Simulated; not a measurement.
# Zone-centre vibrations of BaTe

BaTe in the cubic space group Fm3̄m, a = 7.065 Å. The modes were computed with PBE by linear response (a plane-wave cutoff of 420 eV and 8 × 8 × 8 k-points), at the computed lattice constants. Each line is drawn with a width of 4 cm⁻¹, chosen for the plot; the lines are those of transverse modes, and the longitudinal ones of polar modes lie higher.

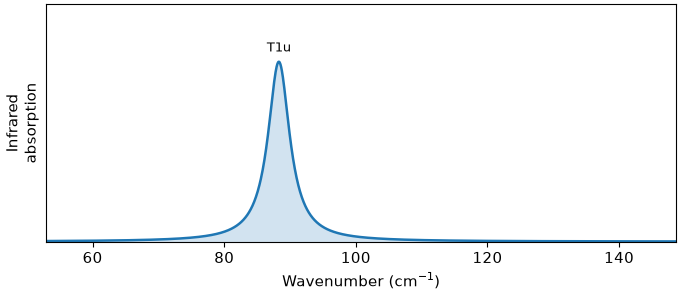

With two atoms in the primitive cell there are 3 optical modes. The two transverse ones lie at 88.3 cm⁻¹; the longitudinal one is lifted by its electric field. The vibrations raise the dielectric constant from 5.90 (electrons alone) to 13.13. By the Lyddane–Sachs–Teller relation the longitudinal partner of the single infrared mode then lies at 132 cm⁻¹.

Cost of the run (DFPT phonons, PBE, BaTe, 2 atoms, k-mesh 8×8×8, cutoff 420 eV): 48 s of wall time on 2 threads of Arm Neoverse V2, shared host.
